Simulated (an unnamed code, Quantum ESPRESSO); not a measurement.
# SrC2 (I4/mmm): Raman and infrared activity, part 3 of 3

Aim: Raman and infrared lines of SrC2 (I4/mmm).

Quantum ESPRESSO 8.0 development, patched; DFT LDA, scalar-relativistic, plane waves, PseudoDojo norm-conserving pseudopotentials.

So far, highest mode moved by the LO-TO term (cm⁻¹): step 10 (the LO-TO splitting (1 0 0)) 354. The relaxed cell has a = 3.987, c = 6.677 Å (conventional setting).

## 11. Modes along a direction of q (0 0 1)

The input, dynmat.in:

```
&input
   fildyn = 'g.dyn'
   asr = 'crystal'
   fileig = 'dynmat.eig'
   q(1) = 0.0
   q(2) = 0.0
   q(3) = 1.0
/
```

Command:

```
$ dynmat.x -in dynmat.in > dynmat.out
```

Log:

```text
[banner, memory and clock lines left out]
Program DYNMAT v.8.0dev

     Reading Dynamical Matrix from file g.dyn
     ...Force constants read
     ...epsilon and Z* read
     ...Raman cross sections read
     Acoustic Sum Rule: || Z*(ASR) - Z*(orig)|| =    2.480949E-04
     Acoustic Sum Rule: ||dyn(ASR) - dyn(orig)||=    2.352642E-06

     Polarizability (A^3 units)
     multiply by 0.515091 for Clausius-Mossotti correction (not under assume_isolated = 'mt')
        10.842499    0.000000    0.000000
         0.000000   10.842499    0.000000
         0.000000    0.000000   14.092369

     IR activities are in (D/A)^2/amu units
     Raman activities are in A^4/amu units
     multiply Raman by 0.070394 for Clausius-Mossotti correction (not under assume_isolated = 'mt')

# mode   [cm-1]    [THz]      IR          Raman   depol.fact
    1     -0.00   -0.0000    0.0000         0.0000    0.4958
    2      0.00    0.0000    0.0000         0.0000    0.0493
    3      0.00    0.0000    0.0000         0.0000    0.2234
    4    208.52    6.2513    7.2792         0.0000    0.2832
    5    208.52    6.2513    7.2792         0.0000    0.6769
    6    245.45    7.3583    0.0000        21.8749    0.7500
    7    245.45    7.3583    0.0000        21.8749    0.7500
    8    343.65   10.3025    5.6845         0.0000    0.7500
    9   1886.15   56.5454    0.0000      2523.6291    0.1329

[end of the log left out, with the tail of the file of modes that dynmat.x writes under the same name]
```

Read from the output:

```yaml
highest_mode_moved_by_the_lo_to_term: 343.6 cm⁻¹
```

Zone-centre frequencies as printed; negative means imaginary. Modes:

```
mode  frequency (cm⁻¹)
   1                 0
   2                 0
   3                 0
   4             208.5
   5             208.5
   6             245.4
   7             245.4
   8             343.6
   9              1886
```

The field moves one mode, from 256 to 344 cm⁻¹; the others stay.

## 12. Modes along a direction of q (1 1 1)

The input, dynmat.in:

```
&input
   fildyn = 'g.dyn'
   asr = 'crystal'
   fileig = 'dynmat.eig'
   q(1) = 1.0
   q(2) = 1.0
   q(3) = 1.0
/
```

Command:

```
$ dynmat.x -in dynmat.in > dynmat.out
```

Log:

```text
[banners, grids, parts of the stress and lines that vanish by symmetry left out]
[banner, memory and clock lines left out]
Program DYNMAT v.8.0dev

     Reading Dynamical Matrix from file g.dyn
     ...Force constants read
     ...epsilon and Z* read
     ...Raman cross sections read
     Acoustic Sum Rule: || Z*(ASR) - Z*(orig)|| =    2.480949E-04
     Acoustic Sum Rule: ||dyn(ASR) - dyn(orig)||=    2.352642E-06

     Polarizability (A^3 units)
     multiply by 0.515091 for Clausius-Mossotti correction (not under assume_isolated = 'mt')
        10.842499    0.000000    0.000000
         0.000000   10.842499    0.000000
         0.000000    0.000000   14.092369

     IR activities are in (D/A)^2/amu units
     Raman activities are in A^4/amu units
     multiply Raman by 0.070394 for Clausius-Mossotti correction (not under assume_isolated = 'mt')

# mode   [cm-1]    [THz]      IR          Raman   depol.fact
    1     -0.00   -0.0000    0.0000         0.0000    0.7349
    2     -0.00   -0.0000    0.0000         0.0000    0.4797
[...]
8    349.44   10.4759    6.5951         0.0000    0.7424
    9   1886.15   56.5454    0.0000      2523.6291    0.1329

[end of the log left out, with the tail of the file of modes that dynmat.x writes under the same name]
```

Read from the output:

| Property | Result |
| --- | --- |
| highest mode moved by the LO-TO term | 349.4 cm⁻¹ |

Zone-centre frequencies as printed; negative means imaginary. Modes:

```
mode  frequency (cm⁻¹)
   1                 0
   2                 0
   3                 0
   4             208.5
   5             240.2
   6             245.4
   7             245.4
   8             349.4
   9              1886
```

The field moves 2 modes; the highest of them now lies at 349 cm⁻¹, where the highest that moved away lay at 256.

## 13. The same in the unnamed code

A second program on the same cell, potentials, cutoff and meshes tests the implementation of the phonon response, not its convergence. Its field response is summed in its own way. Its k mesh is centred on Γ.

This step: DFT LDA, scalar-relativistic, plane waves, PseudoDojo norm-conserving pseudopotentials (unnamed code).

The input, input.yaml:

```yaml
crystal:
  lattice:
    - [-1.993373972, 1.993373972, 3.338583555]
    - [1.993373972, -1.993373972, 3.338583555]
    - [1.993373972, 1.993373972, -3.338583555]
  atoms:
    - { symbol: Sr, position: [0.0, 0.0, 0.0] }
    - { symbol: C, position: [0.4061134606, 0.4061134606, 0.0] }
    - { symbol: C, position: [0.5938865394, 0.5938865394, 0.0] }
kpoints:
  mp_grid: { grid: [8, 8, 8] }
hamiltonian:
  xc: lda
  pseudopotentials: { kind: nc, accuracy: standard }
scf:
  occupations: { method: fixed }
output:
  eigenvalues: true
basis:
  ecutwfc: 1006.821
phonons:
  method: dfpt
  dielectric: true
  rigid_motions: translations
  raman: true
```

Command:

```
$ dft run input.yaml --threads 8 --pin off --max-ram 16384MiB --backend cpu --events-out ev --progress --plain --runs-dir out
```

Log:

```text
Warning: basis.ecutwfc = 1006.821 eV is below the records' recommended 1115.666836 eV, and the density's cutoff is lower with it unless basis.ecutrho_ratio is high enough to keep the records' density cutoff: compare with a run at a higher cutoff
Engine: dft, aarch64-unknown-linux-gnu
Pseudopotentials: kind: nc
Pseudopotential: Sr, nc, valence charge 10, recommended cutoff 925.187132 eV (normal), Sr.nc.paw (PseudoDojo's, or run here from an input of PseudoDojo's; its table is named by hamiltonian.pseudopotentials.accuracy)
Pseudopotential: C, nc, valence charge 4, recommended cutoff 1115.666836 eV (normal), C.nc.paw (PseudoDojo's, or run here from an input of PseudoDojo's; its table is named by hamiltonian.pseudopotentials.accuracy)
Functional definition: SPW92
  exchange = slater_x
  correlation = pw_c
Crystal: 3 atoms, lattice volume = 53.064 Å³
Basis set: ecut = 1006.821 eV, 3889 PW (Γ), exchange–correlation on 96×96×96 points (8 copies of the dense FFT grid, shifted against one another)
Bands: 13, of which v1, the nominal top of the filled ones, is band 9 counted from 1 (8 counted from 0)
Symmetry: 16 space group operations
k-points: 150 of 512 (irreducible under 2 space group operations, time reversal used)
Non-local potential: Sr, projectors of the file, l = 0: 2, l = 1: 2, l = 2: 2
Non-local potential: C, projectors of the file, l = 0: 2, l = 1: 2
Initial density: superposition of atomic densities (chi_scale 0.1, normalization cell, long waves kept (reshape's long-wave potential 0.00 eV rms))
Initial wavefunctions: pseudopotential atomic-orbital guess
Functional: x = slater, c = lda
SCF iter   1: F=—  HF=-1261.743181 eV  |F-HF|=—  |Δ(HF+E_count)|=         —  Δρ=8.35e-2  dr2=3.33e0  ethr=3.10e-3  ⟨swp⟩=5.0  Hψ=11677  notcnv=0  defer=235
preconditioner: auto → none  [insulator: Δε(μ)=2.470 eV  Ē_g=14.407 eV  n_scr=14 (ndim 8)  ℏωp=20.4 eV  f_vac=0.000  ε∞_Penn≈3.0]
SCF iter   2: F=—  HF=-1260.579766 eV  |F-HF|=—  |Δ(HF+E_count)|=    1.16e0  Δρ=2.99e-2  dr2=2.97e-1  ethr=3.10e-3  ⟨swp⟩=3.3  Hψ=5065  notcnv=0  defer=260
SCF iter   3: F=—  HF=-1260.483568 eV  |F-HF|=—  |Δ(HF+E_count)|=   9.62e-2  Δρ=1.30e-2  dr2=4.51e-2  ethr=1.65e-3  ⟨swp⟩=2.9  Hψ=3188  notcnv=0  defer=284
SCF iter   4: F=—  HF=-1260.470851 eV  |F-HF|=—  |Δ(HF+E_count)|=   1.27e-2  Δρ=1.83e-3  dr2=7.24e-4  ethr=2.51e-4  ⟨swp⟩=2.0  Hψ=3018  notcnv=0  defer=298
SCF iter   5: F=—  HF=-1260.470819 eV  |F-HF|=—  |Δ(HF+E_count)|=   3.17e-5  Δρ=2.14e-4  dr2=1.42e-5  ethr=4.02e-6  ⟨swp⟩=2.3  Hψ=3678  notcnv=0  defer=298
SCF iter   6: F=—  HF=-1260.470822 eV  |F-HF|=—  |Δ(HF+E_count)|=   3.29e-6  Δρ=2.88e-5  dr2=2.28e-7  ethr=7.89e-8  ⟨swp⟩=2.0  Hψ=2752  notcnv=0  defer=290
SCF iter   7: F=—  HF=-1260.470862 eV  |F-HF|=—  |Δ(HF+E_count)|=   3.92e-5  Δρ=6.37e-6  dr2=9.57e-9  ethr=1.26e-9  ⟨swp⟩=2.2  Hψ=3253  notcnv=0  defer=142
SCF iter   8: F=—  HF=-1260.470862 eV  |F-HF|=—  |Δ(HF+E_count)|=   1.51e-9  Δρ=1.16e-6  dr2=4.39e-10  ethr=5.32e-11  ⟨swp⟩=2.3  Hψ=3262  notcnv=0  defer=141
SCF iter   9: F=-1260.470862 eV  HF=-1260.470862 eV  |F-HF|=5.91e-12  |Δ(HF+E_count)|=  1.77e-10  Δρ=1.39e-7  dr2=8.90e-12  ethr=1.00e-12  ⟨swp⟩=12.7  Hψ=16802  notcnv=0
SCF 1 converged in 9 iterations: F = -1260.470862 eV  dr2 = 8.90e-12
NSCF: frozen V_eff on 2 k-points
DFPT response loops at Γ: preconditioner auto → none (the input reference at scf.mixing.eps_inf says where Resta's filter doesn't serve); β = 0.50; Broyden in place of MSR1
── the response to a field inside a basis, on 10×10×12 k-points: an SCF that follows is theirs, and a resumed run solves both again ──
Bands: 10, of which v1, the nominal top of the filled ones, is band 9 counted from 1 (8 counted from 0)
k-points: 330 of 1200 (irreducible under 4 space group operations)
Initial density: handed on by an earlier stage of this run
Initial wavefunctions: pseudopotential atomic-orbital guess (no wavefunctions were taken with the density)
Eigensolver: Dense (330 Hₖ)
SCF iter   1: F=—  HF=-1260.471057 eV  |F-HF|=—  |Δ(HF+E_count)|=         —  Δρ=1.88e-4  dr2=1.72e-6  ethr=1.00e-1
preconditioner: auto → none  [insulator: Δε(μ)=1.352 eV  Ē_g=11.546 eV  n_scr=14 (ndim 8)  ℏωp=20.4 eV  f_vac=0.000  ε∞_Penn≈4.1]
SCF iter   2: F=—  HF=-1260.471058 eV  |F-HF|=—  |Δ(HF+E_count)|=   1.16e-6  Δρ=9.41e-5  dr2=4.05e-7  ethr=9.54e-9
SCF iter   3: F=—  HF=-1260.471058 eV  |F-HF|=—  |Δ(HF+E_count)|=   4.50e-7  Δρ=1.68e-5  dr2=1.06e-7  ethr=2.25e-9
SCF iter   4: F=—  HF=-1260.471058 eV  |F-HF|=—  |Δ(HF+E_count)|=   2.40e-8  Δρ=1.27e-6  dr2=2.12e-10  ethr=5.87e-10
SCF iter   5: F=-1260.471058 eV  HF=-1260.471058 eV  |F-HF|=4.55e-13  |Δ(HF+E_count)|=  3.64e-12  Δρ=1.24e-7  dr2=2.86e-12  ethr=1.18e-12
SCF 1 converged in 5 iterations: F = -1260.471058 eV  dr2 = 2.86e-12
DFPT response loops at Γ: mixed as the last ones told, above
DFPT response loops at Γ: mixed as the last ones told, above
SCF converged after 9 iterations
Free energy (F): -1260.470862 eV
Harris-Foulkes:  -1260.470862 eV  (|F-HF|=5.91e-12)
Internal energy: -1260.470862 eV  (E = F + TS)
E sigma→0 (E₀):  -1260.470862 eV
Fermi energy:    5.235378 eV
--- Per-component energies (eV) ---
  E_band       = -100.625964
  E_kinetic    = 468.694144
  E_local      = -816.253055  (includes V_loc(G=0)·N_el)
  E_nonlocal   = 129.147399
  E_hartree    = 205.464968
  E_xc         = -340.917799
  E_vxc        = -293.144420  (∫ρ·V_xc dr)
  E_ewald      = -906.606518
  E_smearing   = -0.000000  (= −TS)
  E_closure    = 0.000000  (closes the sum)
  Σ components = -1260.470862   (vs F -1260.470862, Δ=0.00e0)
--- Band table (eV; the first three rows and the last of 150) ---
  k-point 0: bands = [... 5 lower, 2.8315, 3.0272, 4.3097, 4.3097, 8.5305, 8.5305, 9.6431, 10.7902]
  k-point 1: bands = [... 5 lower, 2.7545, 2.8903, 4.0135, 4.2104, 8.0984, 9.1641, 10.2541, 11.2988]
  k-point 2: bands = [... 5 lower, 2.5971, 2.6737, 3.9795, 4.0630, 7.3021, 10.6905, 11.7871, 11.9973]
  k-point 149: bands = [... 5 lower, 1.5871, 3.9288, 3.9288, 5.1942, 8.3416, 11.4825, 12.0870, 12.0870]
--- Phonons (Γ-DFPT): 4 representative perturbations + reference, on 150 of 512 k-points (Σ response iterations 12) ---
  k mesh reduced under 2 symmetry operations, with k and −k counted as one. Each operation leaves every solved perturbation unchanged. A smaller set is not considered because the run solves the response to a homogeneous field
  ASR residual: 3.081e-4 → 0.000e0 eV/Å²; symmetrization residual: 6.618e-7 eV/Å²
  ASR residual per site (eV/Å²): 3.08e-4 6.90e-5 6.90e-5
  Γ frequencies (cm⁻¹): 0.00 0.00 0.00 208.51 208.51 245.42 245.42 255.78 1886.15
  ε∞ (high-frequency dielectric tensor):
        3.567530    -0.000000     0.000000
       -0.000000     3.567530    -0.000000
        0.000000    -0.000000     4.336690
  ε⁰ (static dielectric tensor: ions relaxed, cell fixed):
       10.296114    -0.000000     0.000000
       -0.000000    10.296114    -0.000000
        0.000000    -0.000000     7.828897
  ε⁰ − ε∞ (ionic part):
        6.728583    -0.000000     0.000000
       -0.000000     6.728583    -0.000000
        0.000000    -0.000000     3.492207
  softest optical mode at Γ: 208.51 cm⁻¹; the repairs (sum rule, projections) moved no ω² at Γ by more than (1.30 cm⁻¹)²
  Born effective charges Z* (e; rows j = field, columns β = displacement):
    site 0:
         2.43882   -0.00000    0.00000
        -0.00000    2.43882   -0.00000
         0.00000   -0.00000    2.15522
    site 1:
        -1.21941    0.00000   -0.00000
         0.00000   -1.21941    0.00000
        -0.00000    0.00000   -1.07761
    site 2:
        -1.21941   -0.00000   -0.00000
         0.00000   -1.21941    0.00000
        -0.00000    0.00000   -1.07761
  Z* charge neutrality: 5.734e-4 e pre-enforcement
  solved inside a basis spanned on kpoints, on 10×10×12 k-points: ε∞ is read to err by 1.1e-2, Z* by 1.1e-2 e (field_mesh: kpoints solves on kpoints); Z* is corrected for what the basis lacks
  Raman tensors (in the event stream and the table raman_tensors.tsv): an entry may err by 1.4e-2 Å², one of the second-order susceptibility by 2.1e-19 pm/V (basis, points and sum rule); their sum over the sites missed zero by 3.553e-15 Å² ahead of its enforcement
  optical modes at Γ without the LO–TO term, one row a degenerate level:
      ω (cm⁻¹)  modes    IR ((D/Å)²/amu)  static Raman (Å⁴/amu)  depolarisation
        208.51      2            14.5568                 0.0000               —
        245.42      2             0.0000                43.2931           0.750
        255.78      1             5.6841                 0.0000               —
       1886.15      1             0.0000              2529.2251           0.133
  optical modes at Γ + LO–TO along q̂ = [1.0000, 0.0000, 0.0000]:
      ω (cm⁻¹)  modes    IR ((D/Å)²/amu)  static Raman (Å⁴/amu)  depolarisation
        208.51      1             7.2784                 0.0000               —
        245.42      2             0.0000                43.2931           0.750
        255.78      1             5.6841                 0.0000               —
        354.23      1             7.2784                 0.0000               —
       1886.15      1             0.0000              2529.2251           0.133
  optical modes at Γ + LO–TO along q̂ = [0.0000, 1.0000, 0.0000]:
      ω (cm⁻¹)  modes    IR ((D/Å)²/amu)  static Raman (Å⁴/amu)  depolarisation
        208.51      1             7.2784                 0.0000               —
        245.42      2             0.0000                43.2931           0.750
        255.78      1             5.6841                 0.0000               —
        354.23      1             7.2784                 0.0000               —
       1886.15      1             0.0000              2529.2251           0.133
  optical modes at Γ + LO–TO along q̂ = [0.0000, 0.0000, 1.0000]:
      ω (cm⁻¹)  modes    IR ((D/Å)²/amu)  static Raman (Å⁴/amu)  depolarisation
        208.51      2            14.5568                 0.0000               —
        245.42      2             0.0000                43.2931           0.750
        343.66      1             5.6841                 0.0000               —
       1886.15      1             0.0000              2529.2251           0.133
```

Run time: 3.5 min. Hardware: 8 threads; peak memory 2.6 GiB; 27 min of CPU time.

Read from the output:

| Property | Result |
| --- | --- |
| sum-rule residual before enforcement | 3.08e-4 eV/Å² |
| miss of the charge sum rule | 5.73e-4 e |
| estimated error of the dielectric tensor | 0.01117 |
| estimated error of the Born charges | 0.01079 e |
| highest mode moved by the LO-TO term | 354.2 cm⁻¹ |

Transverse modes. Infrared lines, with heights relative to the strongest:

```
position (cm⁻¹)  label  IR intensity ((D/Å)²/amu), degenerate modes summed, relative
            208     Eu                                                           100
            245     Eg                                                           0.0
            256    A2u                                                            39
           1886    A1g                                                           0.0
```

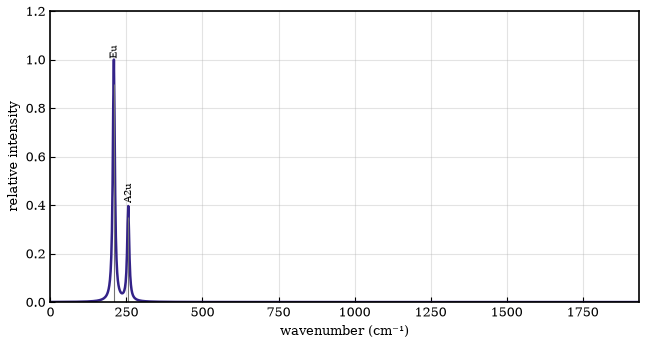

The infrared spectrum, broadened with Lorentzians of width 8 cm⁻¹; bars mark the lines.

Activity x (w_L - w)^4 (n + 1)/w, 532 nm, 300 K. Lines of the Raman spectrum (strongest = 100):

```
position (cm⁻¹)  label  Stokes intensity, strongest 100
            208     Eu                              0.0
            245     Eg                               28
            256    A2u                              0.0
           1886    A1g                              100
```

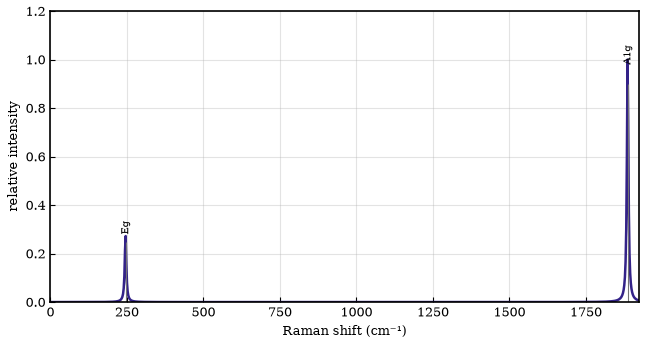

The Raman spectrum, broadened with Lorentzians of width 6 cm⁻¹; bars mark the lines.

## 14. Side by side: QE PseudoDojo and the unnamed code, PseudoDojo

Numbers from this step:

| Property | Result |
| --- | --- |
| root-mean-square difference | 0.02 cm⁻¹ |
| largest difference | 0.03 cm⁻¹ |

Frequencies side by side, by row:

```
q (reciprocal lattice)  mode  QE PseudoDojo (cm⁻¹)  unnamed, PseudoDojo (cm⁻¹)
                 0 0 0     1                     0                          0
                 0 0 0     2                     0                          0
                 0 0 0     3                     0                          0
                 0 0 0     4                 208.5                      208.5
                 0 0 0     5                 208.5                      208.5
                 0 0 0     6                 245.4                      245.4
                 0 0 0     7                 245.4                      245.4
                 0 0 0     8                 255.8                      255.8
                 0 0 0     9                  1886                       1886
```

The two runs side by side. Further quantities:

```
                                                                               quantity  QE PseudoDojo  unnamed, PseudoDojo
                                                                                mean ε∞          3.824               3.824
largest Born charge in size (e; the first before, the second after the charge sum rule)          2.344               2.344
                                                       summed IR intensity ((D/Å)²/amu)          20.24               20.24
                                                         summed Raman activity (Å⁴/amu)           2567                2572
```

At the zone centre the largest difference (acoustic modes at Γ apart) is 0.002 % of the highest mode.

## 15. What came out

| Property | Result |
| --- | --- |
| space group after relaxation | I4/mmm |
| volume per atom | 17.7 Å³ |
| gap on the k-mesh | 1.24 eV |
| highest optical zone-centre mode (no LO-TO term) | 1886 cm⁻¹ |
| lowest optical zone-centre mode | 208.5 cm⁻¹ |
| highest mode moved by the LO-TO term | 354.2 cm⁻¹ |
| mean high-frequency dielectric constant | 3.82 |
| largest Born charge in size (third of the trace) | 2.34 e |
| mean static dielectric constant | 9.47 |
| imaginary optical modes at the zone centre (no q mesh in this session) | none |
| largest difference from the unnamed code, PseudoDojo | 0.03 cm⁻¹ |

In words: The largest Raman activity of SrC2 (I4/mmm) lies at 1886 cm⁻¹ and the strongest infrared line at 209 cm⁻¹ (transverse modes). At the LDA level the optical modes of SrC2 (I4/mmm) at the zone centre (no LO-TO term) run from 209 to 1886 cm⁻¹. Along the directions run, the highest mode that the macroscopic field moves lies at 354 cm⁻¹. Lattice motion raises the mean dielectric constant from 3.824 to 9.474. The Raman intensities rest on static tensors of the transverse modes; green light lies near or above this gap, where resonance changes them. Of the 6 optical modes, 3 are infrared active alone and 3 are Raman active alone; inversion symmetry keeps the two sets apart. QE PseudoDojo and the unnamed code, PseudoDojo agree to 0.03 cm⁻¹ (0.002 % of the highest mode compared) on all solved modes but the acoustic ones at Γ, without the LO-TO term. These are harmonic frequencies at zero temperature: anharmonic shifts and linewidths and thermal expansion are left out. The relaxation ran at 74 Ry, under the 82 Ry recommended for these files; the stress of so short a basis can leave the cell about one per cent too small. The unnamed code warns that the cutoff lies 10 % under the one recommended for these files; agreement at one cutoff is not convergence. The build is a development version in which the Raman tensors of release 7.5 are mended; dynmat.x leaves out the electro-optic term of LO lines.

[Host names and launcher messages were left out of these logs when they were recorded.]

[Logs are printed without paths, hosts, clocks, repeated set-up lines and the standing remarks that a program may print on its own settings, such as how far it seeks lower states.]

[Hosts, paths, dates, database ids (printed as entryN), source tags and the programs' standing remarks are cut or masked in the printed files.]
